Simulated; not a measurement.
# Spin waves in VO₂

VO₂ in the orthorhombic space group Pnnm; a = 4.479 Å, b = 4.530 Å and c = 3.038 Å. Magnons computed with PBEsol with a Hubbard term (U − J = 3.2 eV on V, a chosen value on which the result depends), from exchange couplings between the atomic moments.

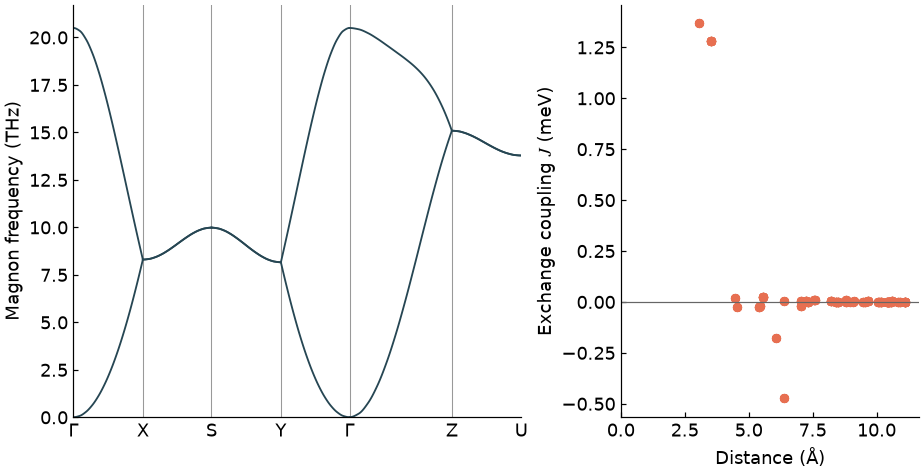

The order computed is ferromagnetic, with moments of 0.87 μB on V. It is the lowest of the few orders that were tried for this material, which needn't be the order found in nature. Two branches, one for each magnetic atom of the cell, reach up to 20.49 THz, at Γ. From Γ towards X the lowest branch starts as the square of the wavevector, as it should in a ferromagnet; the stiffness in that direction is about 73 meV Å². The right-hand panel shows the strongest couplings. The largest, 1.4 meV between V atoms 3.04 Å apart, favours parallel moments. Energies are minus the sum of J e·e′ over all pairs, each counted twice, with unit vectors e. The energy of a magnon is set by couplings divided by the moment that turns. Here that is 1.0 μB an atom, more than the 0.9 μB inside the region counted as the atom: part of the spin density lies outside it. Spin–orbit coupling, which would open a small gap at Γ, is left out.

Run time: 26 min on 4 threads of Arm Neoverse V1, shared host (SCF, exchange couplings and bands, from a saved state, PBEsol+U, spin-polarised, VO2, 6 atoms, k-mesh 8×8×10, cutoff 420 eV). The earlier runs whose files it reads are not counted.
